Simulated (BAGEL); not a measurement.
# AsH3 (arsine) at HF/3-21G (density fitting with qzvpp-jkfit)

What is the vertical ionisation energy of AsH3 (arsine) at HF/3-21G (density fitting with qzvpp-jkfit)? 

Program for the calculation: BAGEL 1.2.2.

12 further runs of the same task are left out: 1 that didn't finish, 11 set aside as unsound or not needed.

**What was measured.**

From NIST CCCBDB, for the gas: dipole moment 0.2 D.

The runs below are set against these values where they give the same quantity.

## Step 1: The system as given

AsH3: 4 atoms, total charge 0, spin state singlet. As SMILES, `[AsH3]`. The coordinates come from a PBE0-D4/def2-TZVP relaxation.

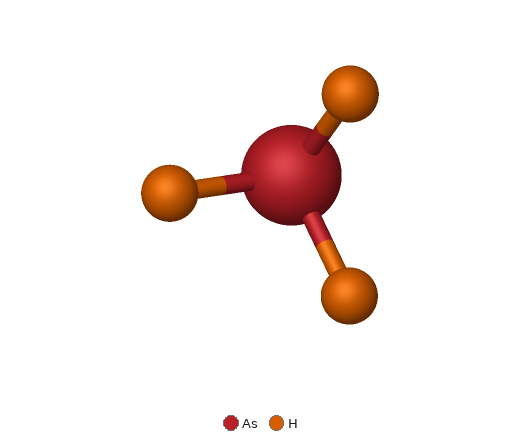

Viewed from a chosen angle; arsenic red, hydrogen orange.

## Step 2: A single-point energy at HF/3-21G (density fitting with qzvpp-jkfit)

job.json

```json
{ "bagel" : [

{
  "title" : "molecule",
  "basis" : "3-21g",
  "df_basis" : "qzvpp-jkfit",
  "angstrom" : true,
  "geometry" : [
    { "atom" : "As", "xyz" : [   -0.215800,    0.487600,   -0.346000 ] },
    { "atom" : "H", "xyz" : [    0.349900,    0.630300,    1.059400 ] },
    { "atom" : "H", "xyz" : [   -1.068000,   -0.705500,    0.061100 ] },
    { "atom" : "H", "xyz" : [    0.933900,   -0.412500,   -0.774500 ] }
  ]
},
{
  "title" : "hf"
},
{
  "title" : "print",
  "file" : "orbitals.molden",
  "orbitals" : true
}

]}
```

Started as:

```
$ BAGEL_NUM_THREADS=1 BAGEL job.json > job.out
```

The log of the run:

```text
* using 1 threads per process

  ===============================================================
  ===============================================================

  *** Geometry ***

  { "atom" : "As", "xyz" : [     -0.407803,      0.921430,     -0.653845 ] },
  { "atom" : "H", "xyz" : [      0.661215,      1.191094,      2.001976 ] },
  { "atom" : "H", "xyz" : [     -2.018228,     -1.333202,      0.115462 ] },
  { "atom" : "H", "xyz" : [      1.764815,     -0.779512,     -1.463593 ] },

  Number of auxiliary basis functions:      320

  Since a DF basis is specified, we compute 2- and 3-index integrals:
    o Being stored without compression. Storage requirement is 0.002 GB

  Number of basis functions:       28
  Number of electrons      :       36

    * METHOD: MOLECULE                             0.05

  *** RHF ***

  === Nuclear Repulsion ===
    35.1531779366

      * DIIS with orbital gradients will be used.

  === RHF iteration (3-21g) ===
      0      -2225.11570325          0.00832706           0.01
      1      -2225.12645518          0.00163228           0.01
      2      -2225.12704897          0.00022104           0.01
      3      -2225.12707253          0.00006046           0.01
      4      -2225.12707411          0.00001139           0.01
      5      -2225.12707414          0.00000077           0.01
      6      -2225.12707414          0.00000012           0.01
      7      -2225.12707414          0.00000002           0.01
      8      -2225.12707414          0.00000000           0.01
    * SCF iteration converged.

    * Permanent dipole moment:
           (   -0.072585,     0.164072,    -0.116414) a.u.

    * METHOD: HF                                   0.12

    * METHOD: PRINT                                0.00

  ===============================================================
```

Wall time 0.28 s (1 thread of Arm Neoverse V2, shared host).

## Step 3: The doublet cation

job.json

```json
{ "bagel": [

{
  "title": "molecule",
  "basis": "3-21g",
  "df_basis": "qzvpp-jkfit",
  "angstrom": "true",
  "geometry": [
    { "atom": "As", "xyz": [      -0.215800,       0.487600,      -0.346000 ] },
    { "atom": "H", "xyz": [       0.349900,       0.630300,       1.059400 ] },
    { "atom": "H", "xyz": [      -1.068000,      -0.705500,       0.061100 ] },
    { "atom": "H", "xyz": [       0.933900,      -0.412500,      -0.774500 ] }
  ]
},

{
  "title": "uhf",
  "charge": 1,
  "nopen": 1
},

{
  "title": "print",
  "file": "orbitals.molden",
  "orbitals": "true"
}

]}
```

Started as:

```
$ BAGEL_NUM_THREADS=1 BAGEL job.json > job.out
```

The log of the run:

```text
* using 1 threads per process

  ===============================================================
  ===============================================================

  *** Geometry ***

  { "atom" : "As", "xyz" : [     -0.407803,      0.921430,     -0.653845 ] },
  { "atom" : "H", "xyz" : [      0.661215,      1.191094,      2.001976 ] },
  { "atom" : "H", "xyz" : [     -2.018228,     -1.333202,      0.115462 ] },
  { "atom" : "H", "xyz" : [      1.764815,     -0.779512,     -1.463593 ] },

  Number of auxiliary basis functions:      320

  Since a DF basis is specified, we compute 2- and 3-index integrals:
    o Being stored without compression. Storage requirement is 0.002 GB

  Number of basis functions:       28
  Number of electrons      :       36

    * METHOD: MOLECULE                             0.05

  *** Open-shell HF ***

  === Nuclear Repulsion ===
    35.1531779366

      * DIIS with orbital gradients will be used.

  === UHF iteration (3-21g) ===
      0      -2224.73706641          0.02493598           0.01
      1      -2224.77775313          0.00654919           0.01
      2      -2224.77916554          0.00129699           0.01
      3      -2224.77931656          0.00058570           0.01
      4      -2224.77936503          0.00017973           0.01
      5      -2224.77938782          0.00005354           0.01
      6      -2224.77939739          0.00002224           0.01
      7      -2224.77939993          0.00000839           0.01
      8      -2224.77940033          0.00000065           0.01
      9      -2224.77940033          0.00000023           0.01
     10      -2224.77940033          0.00000001           0.01
     11      -2224.77940033          0.00000000           0.01
    * SCF iteration converged.

    * S^2 (UHF) is 0.7524

    * Permanent dipole moment:
           (    0.003616,    -0.008170,     0.005801) a.u.

    * METHOD: UHF                                  0.22

    * METHOD: PRINT                                0.00

  ===============================================================
```

It took 0.4 s on 1 thread of Arm Neoverse V2, shared host.

## Step 4: Outcome

At HF/3-21G (density fitting with qzvpp-jkfit):

| quantity | value |
| --- | --- |
| singlet AsH3: total energy | -2225.12707 Eh |
| singlet AsH3: dipole moment | 0.54 D |
| singlet AsH3: HOMO energy | -10.24 eV |
| singlet AsH3: LUMO energy | 4.31 eV |
| singlet AsH3: HOMO–LUMO gap | 14.54 eV |
| doublet cation: total energy | -2224.77940 Eh |
| doublet cation: ⟨S²⟩ | 0.752 |
| vertical ionisation energy (to the doublet cation) | 9.461 eV |

The vertical ionisation energy comes to 9.46 eV (913 kJ/mol). The negative HOMO energy of the first species, 10.24 eV, lies 0.78 eV above that difference. At HF/3-21G: The measured dipole moment is 0.20 D (NIST CCCBDB); the computed value is 0.34 D (172 %) too high.
